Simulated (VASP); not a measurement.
# InP: infrared lines

InP, cubic, space group F4̄3m (No. 216), a = 5.829 Å. The modes were computed with LDA in VASP (10 × 10 × 10 k-points), at the computed lattice constants. Each line is drawn with a width of 10 cm⁻¹, chosen for the plot; the lines are those of transverse modes, and the longitudinal ones of polar modes lie higher.

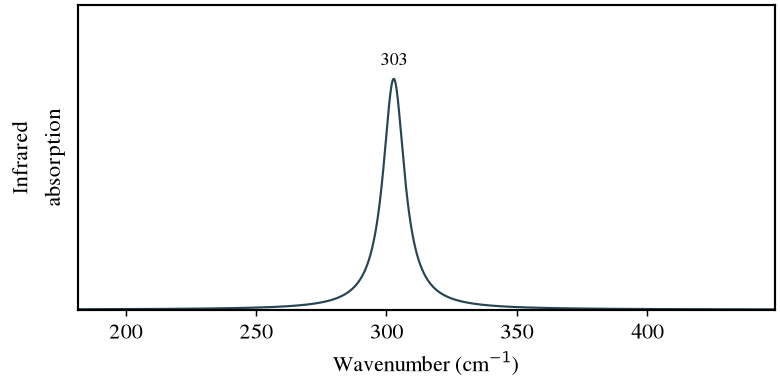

With two atoms in the primitive cell there are 3 optical modes. The two transverse ones lie at 302.8 cm⁻¹; the longitudinal one is lifted by its electric field.

Run time: 2.4 min on 4 MPI ranks of AMD EPYC 9R45 (Zen 5), shared host (VASP, DFPT phonons and dielectric response, LDA, InP, 2 atoms, k-mesh 10×10×10, cutoff 450 eV).
